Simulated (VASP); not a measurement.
# Bands of P along high-symmetry lines

P in the trigonal space group R3̄m; a = 3.497 Å and c = 9.513 Å. These bands were computed with LDA in VASP (13 × 13 × 13 k-points). Zero is the Fermi level.

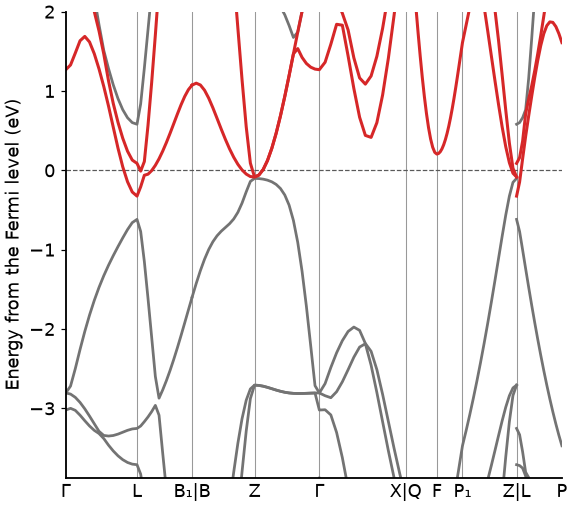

There is no gap: two bands pass through the Fermi level on the path. The lowest of them runs from −0.33 eV at L to 3.15 eV between Q and F (about 7 % of the way from Q). Another, higher up, runs from −0.08 eV at Z to 5.78 eV at F. Whether P takes this structure at room conditions isn't tested here.

The underlying crystal structure is not the ambient form of P, or its cell was measured under non-ambient conditions.

Measured cost: 32 s on 2 MPI ranks of Intel Xeon Platinum 8559C (Emerald Rapids), shared host (VASP, SCF and bands, LDA, P, 2 atoms, k-mesh 13×13×13, cutoff 400 eV).
